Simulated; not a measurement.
# V_C (+2) in a 64-atom cell of SiC (F-43m)

How does the lattice of SiC (F-43m) respond to V_C at charge +2, and which states lie at the filling edge? The model is a cell of 64 host atoms with 1 C taken out.

Method: plane-wave PAW DFT, r2SCAN; relaxation and single points of a defect supercell at fixed charge in a uniform background.

## Step 1: Starting point

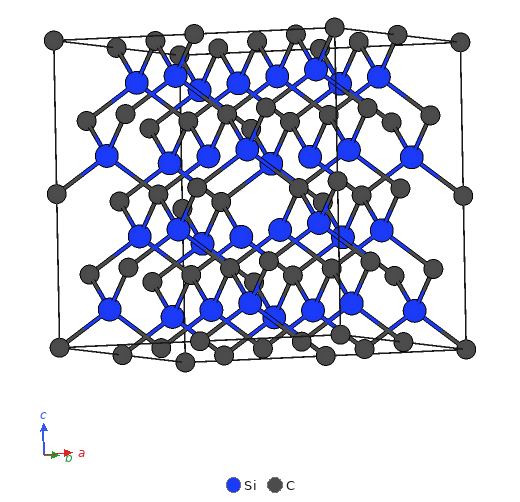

The starting structure, seen slightly off an axis (silicon blue, carbon dark grey). Bonds to atoms that aren't drawn are left out. Some periodic images of atoms are drawn too.

The cell holds 63 atoms: 32 Si and 31 C. Cell: a = 8.713 Å, b = 8.713 Å, c = 8.713 Å, α = 90.0°, β = 90.0°, γ = 90.0°. It derives from SiC (space group F-43m). Nearest the centre at fractional (0.375, 0.375, 0.375): Si11 at 1.89 Å, Si18 at 1.89 Å, Si56 at 1.89 Å, Si33 at 1.89 Å, C30 at 3.08 Å, C22 at 3.08 Å, C14 at 3.08 Å, C13 at 3.08 Å. The cell carries charge +2.

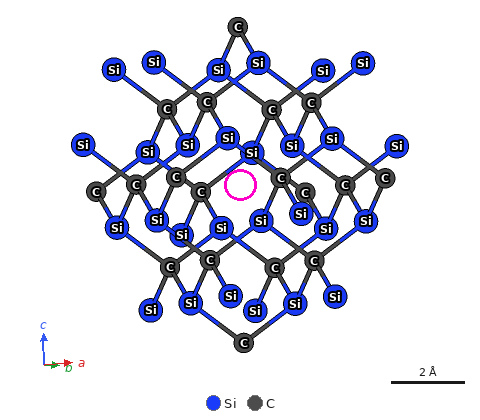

The atoms within 5 Å of the centre. A ring marks the centre wherever it is empty.

Known beforehand: the electronic dielectric constant, 7.06, and the static one, 10.43, computed on the host (DFPT, PBEsol, on the r2SCAN cell), and a cell off the functional's own equilibrium shifts the ionic part.

The cell's shortest repeat is 8.7 Å.

## Step 2: Relaxation, r2SCAN

Each atom starts 0.05 Å or so off its site in a random direction: a symmetric start keeps its symmetry, and would miss off-centre moves and Jahn–Teller distortions. Forces are taken at one point at (¼, ¼, ¼). The cell holds 2 electrons fewer than the neutral one, with a uniform background that keeps it neutral on the whole.

File qp2.relax/input.yaml:

```yaml
crystal:
  lattice:
    - [8.71318497, 0.0, 0.0]
    - [0.0, 0.0, -8.71318497]
    - [0.0, 8.71318497, 0.0]
  atoms:
    - { symbol: Si, position: [0.0, 0.0, 0.0] }
    - { symbol: Si, position: [0.0, 0.25, 0.25] }
    - { symbol: Si, position: [0.25, 0.0, 0.25] }
    - { symbol: Si, position: [0.25, 0.25, 0.0] }
    - { symbol: C, position: [0.125, 0.125, 0.375] }
    - { symbol: C, position: [0.125, 0.375, 0.125] }
    - { symbol: C, position: [0.375, 0.125, 0.125] }
    - { symbol: Si, position: [0.0, 0.0, 0.5] }
    - { symbol: Si, position: [0.0, 0.25, 0.75] }
    - { symbol: Si, position: [0.25, 0.0, 0.75] }
    - { symbol: Si, position: [0.25, 0.25, 0.5] }
    - { symbol: C, position: [0.125, 0.125, 0.875] }
    - { symbol: C, position: [0.125, 0.375, 0.625] }
    - { symbol: C, position: [0.375, 0.125, 0.625] }
    - { symbol: C, position: [0.375, 0.375, 0.875] }
    - { symbol: Si, position: [0.0, 0.5, 0.0] }
    - { symbol: Si, position: [0.0, 0.75, 0.25] }
    - { symbol: Si, position: [0.25, 0.5, 0.25] }
    - { symbol: Si, position: [0.25, 0.75, 0.0] }
    - { symbol: C, position: [0.125, 0.625, 0.375] }
    - { symbol: C, position: [0.125, 0.875, 0.125] }
    - { symbol: C, position: [0.375, 0.625, 0.125] }
    - { symbol: C, position: [0.375, 0.875, 0.375] }
    - { symbol: Si, position: [0.0, 0.5, 0.5] }
    - { symbol: Si, position: [0.0, 0.75, 0.75] }
    - { symbol: Si, position: [0.25, 0.5, 0.75] }
    - { symbol: Si, position: [0.25, 0.75, 0.5] }
    - { symbol: C, position: [0.125, 0.625, 0.875] }
    - { symbol: C, position: [0.125, 0.875, 0.625] }
    - { symbol: C, position: [0.375, 0.625, 0.625] }
    - { symbol: C, position: [0.375, 0.875, 0.875] }
    - { symbol: Si, position: [0.5, 0.0, 0.0] }
    - { symbol: Si, position: [0.5, 0.25, 0.25] }
    - { symbol: Si, position: [0.75, 0.0, 0.25] }
    - { symbol: Si, position: [0.75, 0.25, 0.0] }
    - { symbol: C, position: [0.625, 0.125, 0.375] }
    - { symbol: C, position: [0.625, 0.375, 0.125] }
    - { symbol: C, position: [0.875, 0.125, 0.125] }
    - { symbol: C, position: [0.875, 0.375, 0.375] }
    - { symbol: Si, position: [0.5, 0.0, 0.5] }
    - { symbol: Si, position: [0.5, 0.25, 0.75] }
    - { symbol: Si, position: [0.75, 0.0, 0.75] }
    - { symbol: Si, position: [0.75, 0.25, 0.5] }
    - { symbol: C, position: [0.625, 0.125, 0.875] }
    - { symbol: C, position: [0.625, 0.375, 0.625] }
    - { symbol: C, position: [0.875, 0.125, 0.625] }
    - { symbol: C, position: [0.875, 0.375, 0.875] }
    - { symbol: Si, position: [0.5, 0.5, 0.0] }
    - { symbol: Si, position: [0.5, 0.75, 0.25] }
    - { symbol: Si, position: [0.75, 0.5, 0.25] }
    - { symbol: Si, position: [0.75, 0.75, 0.0] }
    - { symbol: C, position: [0.625, 0.625, 0.375] }
    - { symbol: C, position: [0.625, 0.875, 0.125] }
    - { symbol: C, position: [0.875, 0.625, 0.125] }
    - { symbol: C, position: [0.875, 0.875, 0.375] }
    - { symbol: Si, position: [0.5, 0.5, 0.5] }
    - { symbol: Si, position: [0.5, 0.75, 0.75] }
    - { symbol: Si, position: [0.75, 0.5, 0.75] }
    - { symbol: Si, position: [0.75, 0.75, 0.5] }
    - { symbol: C, position: [0.625, 0.625, 0.875] }
    - { symbol: C, position: [0.625, 0.875, 0.625] }
    - { symbol: C, position: [0.875, 0.625, 0.625] }
    - { symbol: C, position: [0.875, 0.875, 0.875] }
  host:
    repeats: [2, 2, 2]
    atoms:
      - { symbol: Si, position: [0.0, 0.0, 0.0] }
      - { symbol: Si, position: [0.0, 0.5, 0.5] }
      # ... 6 more atoms of the perfect host
total_charge: 2
basis:
  ecutwfc: 500
  xc_grid: 2
hamiltonian:
  xc: r2scan
  pseudopotentials: { kind: paw, paw: { folder: soft_1 } }
kpoints:
  mp_grid: { grid: [1, 1, 1], shift: [0.25, 0.25, 0.25] }
scf:
  occupations: { method: fixed }
  max_iter: 80
output:
  forces: true
  charged_corrections:
    epsilon: 7.06
    static_epsilon: 10.43
    defect_position: [0.375, 0.375, 0.375]
relax:
  f_tol: 0.02
  max_steps: 80
  random_displacement: { amplitude: 0.05, seed: 3982 }
checkpoint:
  write: "../qp2.relax.run"
  compress: false
  write_wavefunctions: true
  write_every: 100000
```

On the command line:

```bash
dft run input.yaml --threads 4 --pin off --max-ram 7536MiB --backend cpu --events-out ev --progress --plain --runs-dir out
```

Numbers of over 12 decimals in the logs are rounded to 6 here.

The program printed:

```text
[... repeated set-up lines and file paths are left out, and long positions are rounded to six places ...]
Engine: dft, aarch64-unknown-linux-gnu
Pseudopotentials: kind: paw
Pseudopotential: Si, paw, valence charge 4, recommended cutoff 500 eV (meta_gga), soft_1/Si.paw
Pseudopotential: C, paw, valence charge 4, recommended cutoff 500 eV (meta_gga), soft_1/C.paw
Functional definition: r2SCAN
  parameter k0 = 0.174
  parameter k1 = 0.065
  parameter a1 = 4.9479
  exchange = r2scan_x(k0 = k0, k1 = k1, a1 = a1)
  correlation = r2scan_c
Crystal: 63 atoms, lattice volume = 661.501 Å³
Basis set: ecut = 500 eV, 16831 PW (Γ), exchange–correlation on 128×128×128 points (8 copies of the dense FFT grid, shifted against one another)
Bands: 188, of which v1, the nominal top of the filled ones, is band 125 counted from 1 (124 counted from 0)
Symmetry: 1 space group operations
k-points: 1
Non-local potential: Si, projectors of the file, l = 0: 2, l = 1: 2, l = 2: 1
Non-local potential: C, projectors of the file, l = 0: 2, l = 1: 2, l = 2: 1
PAW form: soft (Blöchl's): semilocal exchange-correlation on the pseudo side does not see the compensation charge
PAW frozen core: Si, regenerated for the run's functional (the file was generated under x = pbe(κ = 0.804, μ = 0.219515), c = pbe(β = 0.066725))
PAW frozen core: C, regenerated for the run's functional (the file was generated under x = pbe(κ = 0.804, μ = 0.219515), c = pbe(β = 0.066725))
PAW one-centre angular grid: Si, 302 points (default); XC on 160 Gauss nodes
PAW one-centre angular grid: C, 302 points (default); XC on 219 of its mesh's 2255 points in the sphere
Initial density: superposition of atomic densities (chi_scale 0.1, normalization cell, long waves kept (reshape's long-wave potential 0.09 eV rms))
Initial wavefunctions: pseudopotential atomic-orbital guess
Functional: x = r2scan, c = r2scan; τ floored in thin density (d = 2e-4 eV/Å³)
SCF iter   1: F=—  HF=-28324.518328 eV  |F-HF|=—  |Δ(HF+E_count)|=         —  Δρ=1.36e-1  dr2=1.59e2  dr2_τ=1.65e1  ethr=3.10e-3  ⟨swp⟩=5.0  Hψ=654  notcnv=0  defer=61
preconditioner: auto → Resta (q_TF=auto, 2.320 Å⁻¹)  ε∞=3.9  [insulator: Δε(μ)=3.267 eV  Ē_g=13.460 eV  n_scr=146 (ndim 8)  ℏωp=22.8 eV  f_vac=0.000  ε∞_Penn≈3.9]
SCF iter   2: F=—  HF=-28284.373513 eV  |F-HF|=—  |Δ(HF+E_count)|=    4.01e1  Δρ=4.90e-2  dr2=1.51e1  dr2_τ=1.85e0  ethr=3.10e-3  ⟨swp⟩=5.0  Hψ=429  notcnv=0  defer=59
SCF iter   3: F=—  HF=-28285.194539 eV  |F-HF|=—  |Δ(HF+E_count)|=   8.21e-1  Δρ=1.90e-2  dr2=1.59e0  dr2_τ=5.25e-2  ethr=3.10e-3  ⟨swp⟩=3.0  Hψ=301  notcnv=0  defer=61
SCF iter   4: F=—  HF=-28285.522871 eV  |F-HF|=—  |Δ(HF+E_count)|=   3.28e-1  Δρ=1.86e-3  dr2=2.74e-2  dr2_τ=2.11e-3  ethr=6.35e-4  ⟨swp⟩=3.0  Hψ=258  notcnv=0  defer=61
SCF iter   5: F=—  HF=-28285.522855 eV  |F-HF|=—  |Δ(HF+E_count)|=   1.59e-5  Δρ=5.02e-4  dr2=2.32e-3  dr2_τ=1.20e-4  ethr=1.10e-5  ⟨swp⟩=3.0  Hψ=229  notcnv=0  defer=61
SCF iter   6: F=—  HF=-28285.523600 eV  |F-HF|=—  |Δ(HF+E_count)|=   7.45e-4  Δρ=1.36e-4  dr2=1.02e-4  dr2_τ=8.96e-6  ethr=9.27e-7  ⟨swp⟩=3.0  Hψ=315  notcnv=0  defer=61
SCF iter   7: F=—  HF=-28285.523636 eV  |F-HF|=—  |Δ(HF+E_count)|=   3.61e-5  Δρ=4.10e-5  dr2=1.44e-5  dr2_τ=1.41e-6  ethr=4.09e-8  ⟨swp⟩=2.0  Hψ=245  notcnv=0  defer=61
SCF iter   8: F=-28285.523635 eV  HF=-28285.523635 eV  |F-HF|=2.72e-7  |Δ(HF+E_count)|=   7.35e-7  Δρ=9.65e-6  dr2=8.00e-7  dr2_τ=7.04e-8  ethr=4.00e-9  ⟨swp⟩=4.0  Hψ=559  notcnv=0
SCF 1 converged in 8 iterations: F = -28285.523635 eV  dr2 = 8.00e-7
  greatest PAW one-centre occupation: 0.665 electrons in one spin orbital (limit 2), on the C atom at site 12 (counted from 0), in its partial waves of l = 0
relax step   1: F+E_penalty+E_count = -28285.52363503 eV  Δ(F+E_penalty+E_count) = +0.000e0 eV  max|allowed force component| = 2.211e0 eV/Å  Δτ_max = 0.0000 Å  (8 SCF iters, dr2 threshold 1.00e-5 eV, accepted)
[... the SCF cycles and remarks between the steps are left out from here to the last step ...]
relax step   2: F+E_penalty+E_count = -28287.45908656 eV  Δ(F+E_penalty+E_count) = -1.935e0 eV  max|allowed force component| = 1.242e0 eV/Å  Δτ_max = 0.1749 Å  (6 SCF iters, dr2 threshold 1.00e-4 eV, accepted)
relax step   3: F+E_penalty+E_count = -28288.00650575 eV  Δ(F+E_penalty+E_count) = -5.474e-1 eV  max|allowed force component| = 1.333e-1 eV/Å  Δτ_max = 0.0630 Å  (5 SCF iters, dr2 threshold 9.64e-5 eV, accepted)
relax step   4: F+E_penalty+E_count = -28288.01221855 eV  Δ(F+E_penalty+E_count) = -5.713e-3 eV  max|allowed force component| = 6.169e-2 eV/Å  Δτ_max = 0.0251 Å  (5 SCF iters, dr2 threshold 1.11e-6 eV, accepted)
relax step   5: F+E_penalty+E_count = -28288.01326357 eV  Δ(F+E_penalty+E_count) = -1.045e-3 eV  max|allowed force component| = 5.403e-2 eV/Å  Δτ_max = 0.0074 Å  (5 SCF iters, accepted)
relax step   6: F+E_penalty+E_count = -28288.01431347 eV  Δ(F+E_penalty+E_count) = -1.050e-3 eV  max|allowed force component| = 7.196e-3 eV/Å  Δτ_max = 0.0044 Å  (4 SCF iters, dr2 threshold 6.25e-7 eV, accepted)
iter 1 solved again at ethr=7.43e-11 eV; its pass at ethr=3.10e-3 eV (dr2=1.86e-7 eV) is discarded
SCF iter   1: F=—  HF=-28288.014313 eV  |F-HF|=—  |Δ(HF+E_count)|=         —  Δρ=5.99e-6  dr2=1.85e-7  dr2_τ=1.44e-8  ethr=7.43e-11  ⟨swp⟩=1.0  Hψ=438  notcnv=0  defer=58
SCF iter   2: F=-28288.014313 eV  HF=-28288.014313 eV  |F-HF|=3.45e-8  |Δ(HF+E_count)|=   5.02e-8  Δρ=3.57e-6  dr2=6.26e-8  dr2_τ=1.31e-9  ethr=4.00e-11  ⟨swp⟩=2.0  Hψ=555  notcnv=0
SCF 7 converged in 2 iterations: F = -28288.014313 eV  dr2 = 6.26e-8
relax step   7: F+E_penalty+E_count = -28288.01431350 eV  Δ(F+E_penalty+E_count) = -2.790e-8 eV  max|allowed force component| = 7.206e-3 eV/Å  Δτ_max = 0.0000 Å  (2 SCF iters, accepted)
NSCF: frozen V_eff on 1 k-points
the band table was solved once a step of the walk had ended and its energy, with any forces and stress, was formed, with the checks that follow a solve (1081 applications of the Hamiltonian). They found nothing against the state; [...]
iter 1 solved again at ethr=2.51e-11 eV; its pass at ethr=3.10e-3 eV (dr2=6.27e-8 eV) is discarded
SCF iter   1: F=—  HF=-28288.014313 eV  |F-HF|=—  |Δ(HF+E_count)|=         —  Δρ=3.58e-6  dr2=6.25e-8  dr2_τ=1.31e-9  ethr=2.51e-11  ⟨swp⟩=1.0  Hψ=525  notcnv=0
SCF iter   2: F=-28288.014314 eV  HF=-28288.014313 eV  |F-HF|=1.51e-8  |Δ(HF+E_count)|=   2.51e-8  Δρ=2.25e-6  dr2=2.51e-8  dr2_τ=3.69e-10  ethr=2.50e-11  ⟨swp⟩=3.0  Hψ=423  notcnv=0
SCF 8 converged in 2 iterations: F = -28288.014314 eV  dr2 = 2.51e-8
NSCF: frozen V_eff on 1 k-points
the band table was solved once a step of the walk had ended and its energy, with any forces and stress, was formed, with the checks that follow a solve (669 applications of the Hamiltonian). They found nothing against the state; [...]
SCF converged after 2 iterations
Free energy (F): -28288.014314 eV
Harris-Foulkes:  -28288.014313 eV  (|F-HF|=1.51e-8)
Internal energy: -28288.014314 eV  (E = F + TS)
E sigma→0 (E₀):  -28288.014314 eV
Fermi energy:    8.892701 eV
--- Per-component energies (eV) ---
  E_band       = 762.352091
  E_kinetic    = 4149.068291
  E_local      = -3161.594056  (includes V_loc(G=0)·N_el)
  E_nonlocal   = 1378.576401
  E_hartree    = 1092.851522
  E_xc         = -3173.493603
  E_vxc        = -3669.544875  (∫ρ·V_xc dr)
  E_paw        = -19733.706809  (= ΣΔE_a)
  E_vpaw       = -290.137990  (= ΣTr[D̂ρ^β])
  E_aug_tail   = 0.000467  (compensation charges beyond the density's cutoff)
  E_vtau       = 170.280372  (kinetic-family band-sum trace: ∫τ·v_τ [+ j·A + Jᵃ·Aᵃ] dr)
  E_ewald      = -8836.502677
  E_core_change = -3.213850  (= ΣΔE_core)
  E_smearing   = -0.000000  (= −TS)
  E_closure    = 0.000000  (closes the sum)
  E_deformation_potential = 35.786614  (in the stress; not in F)
  Σ components = -28288.014314   (vs F -28288.014314, Δ=0.00e0)
--- Forces (eV/Å), atoms counted from 1 ---
  atom   1  Si    -0.00086989     0.00089542    -0.00003482
  atom   2  Si     0.00011524     0.00378560    -0.00341697
  [... 2 atoms left out ...]
  atom   5  C     -0.00210659     0.00092453     0.00269428
  atom   6  C     -0.00078205    -0.00282725     0.00048684
  [... 4 atoms left out ...]
  atom  11  Si     0.00083230    -0.00532990    -0.00075464
  [... 1 atom left out ...]
  atom  13  C     -0.00213430     0.00305022    -0.00005155
  atom  14  C     -0.00081908     0.00279231     0.00153002
  [... 3 atoms left out ...]
  atom  18  Si     0.00107753     0.00206431     0.00202339
  [... 3 atoms left out ...]
  atom  22  C     -0.00067451    -0.00028666    -0.00083712
  [... 7 atoms left out ...]
  atom  30  C      0.00048144    -0.00163336     0.00208206
  [... 2 atoms left out ...]
  atom  33  Si    -0.00521996     0.00446662    -0.00227871
  [... 22 atoms left out ...]
  atom  56  Si     0.00467628     0.00620627    -0.00717253
  [... 7 atoms left out ...]
  max |Σ_I F_I| component: 7.30e-3 eV/Å
--- Charged-cell corrections in eV (Makov–Payne, q = +2.000 e, ε = 10.430) ---
  F (periodic)     = -28288.014314  (uncorrected; the corrections below are reported, never added to it)
  E_corr1          = +0.899136  (monopole, q²α_M/2εL)
  F Makov-Payne    = -28287.115177  (F + E_corr1; no measured alignment; for a localised charge, not one spread in a band: unchecked)
  no potential alignment in this run, which stands beside a crystal: run the host's input off dft write-host-input, and read the two finished runs by dft place-levels (neither reads a slab, a wire or a sheet, whose cell leaves a vacuum)
--- Band table (eV) ---
  k-point 0: bands = ["-6.5734", "-5.7991", "-5.7991", "-5.6740", [... 180 left out ...] "17.8606", "17.9083", "17.9246", "17.9247"]
--- Relaxed structure (7 steps of the walk, 7 accepted, 0 SCFs on fresh bases) ---
  F+E_penalty+E_count = -28288.01431350 eV   max|allowed force component| = 7.206e-3 eV/Å
  atoms:
    - { symbol: Si, position: [-0.000867, -2.316332605425921e-6, -0.000803] }
    - { symbol: Si, position: [-0.001571, 0.250338, 0.249539] }
    [... 2 atoms left out ...]
    - { symbol: C, position: [0.124875, 0.125735, 0.373173] }
    - { symbol: C, position: [0.124867, 0.373970, 0.124932] }
    [... 4 atoms left out ...]
    - { symbol: Si, position: [0.241511, 0.242380, 0.507378] }
    [... 1 atom left out ...]
    - { symbol: C, position: [0.125091, 0.376672, 0.623727] }
    - { symbol: C, position: [0.375815, 0.125956, 0.623721] }
    [... 3 atoms left out ...]
    - { symbol: Si, position: [0.241517, 0.508158, 0.241575] }
    [... 3 atoms left out ...]
    - { symbol: C, position: [0.375811, 0.624529, 0.125145] }
    [... 7 atoms left out ...]
    - { symbol: C, position: [0.373243, 0.624100, 0.623303] }
    [... 2 atoms left out ...]
    - { symbol: Si, position: [0.507331, 0.242344, 0.241534] }
    [... 22 atoms left out ...]
    - { symbol: Si, position: [0.508798, 0.509643, 0.508846] }
    [... 7 atoms left out ...]
```

It took 62 s on 4 threads of Arm Neoverse V1, shared host; peak memory 1.3 GiB; 3.9 min of CPU time.

Step by step:

| step | energy less that of the first step (eV) | largest force component (eV/Å) |
| --- | --- | --- |
| 1 | 0.0000 | 2.2108 |
| 2 | -1.9355 | 1.2418 |
| 3 | -2.4829 | 0.1333 |
| 4 | -2.4886 | 0.0617 |
| 5 | -2.4896 | 0.0540 |
| 6 | -2.4907 | 0.0072 |
| 7 | -2.4907 | 0.0072 |

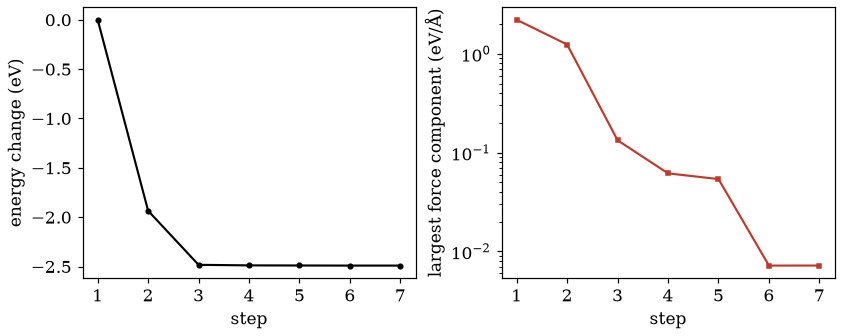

Energy and largest force along the relaxation.

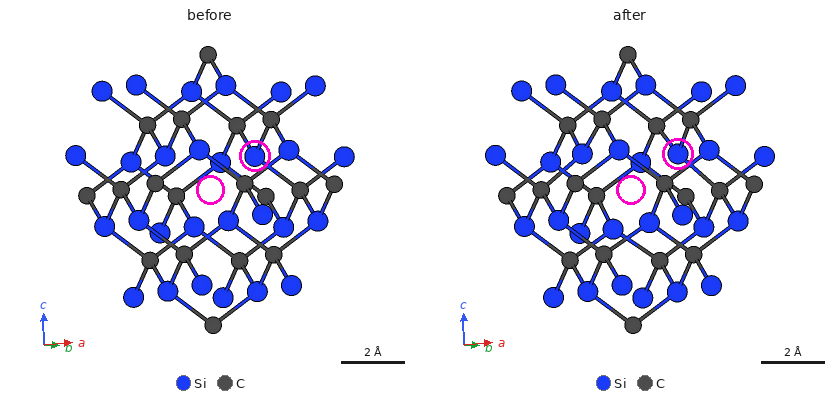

Before and after: the atoms that start within 5 Å of the centre. Si56, which moves most, is ringed if it is among them. A ring with no atom in it marks the empty centre.

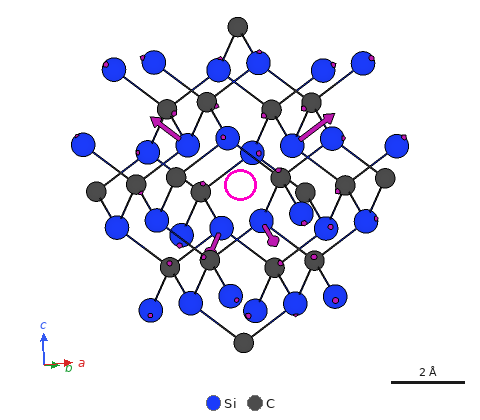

Displacements in the relaxation from the typed sites near the centre, exaggerated, the mean shift taken out; the longest in the cell stands for 0.14 Å. A ring marks the centre wherever it is empty.

The atoms that moved most (Å, from the sites as typed, ahead of the random displacement, the mean shift of all atoms taken out):

```
atom      dx      dy      dz  length
Si56   0.082   0.082  -0.082   0.142
Si33   0.069  -0.069   0.069   0.119
Si11  -0.068   0.069   0.068   0.119
Si18  -0.068  -0.068  -0.069   0.119
 C45  -0.010  -0.010   0.010   0.017
 C30  -0.010  -0.010   0.010   0.017
 Si9  -0.006   0.007   0.014   0.017
 C52  -0.010  -0.010   0.010   0.017
```

The largest force component ends at 0.0072 eV/Å, within the tolerance of 0.02 eV/Å. The energy fell by 2.49 eV, counted from the randomly displaced start.

The atoms nearest to the centre after the run:

| atom | distance (Å) |
| --- | --- |
| Si33 | 2.004 |
| Si11 | 2.005 |
| Si18 | 2.013 |
| Si56 | 2.024 |
| C45 | 3.059 |
| C52 | 3.064 |
| C30 | 3.065 |
| C36 | 3.066 |
| C14 | 3.067 |
| C37 | 3.071 |
| C13 | 3.072 |
| C7 | 3.076 |
| C22 | 3.077 |
| C5 | 3.077 |
| C20 | 3.077 |
| C6 | 3.082 |

(Continued in part 2 of 2.)

[Logs are printed without paths, hosts, clocks, repeated set-up lines and the standing remarks that a program may print on its own settings, such as how far it seeks lower states.]

[Hosts, paths, dates, database ids (printed as entryN), source tags and the programs' standing remarks are cut or masked in the printed files.]

[A defect's name tells the site on which it was built; relaxed atoms can leave that site.]

[For some hosts the program warned that the k-mesh of the response run may be too coarse for force constants and the static dielectric constant; such warnings are not shown here.]
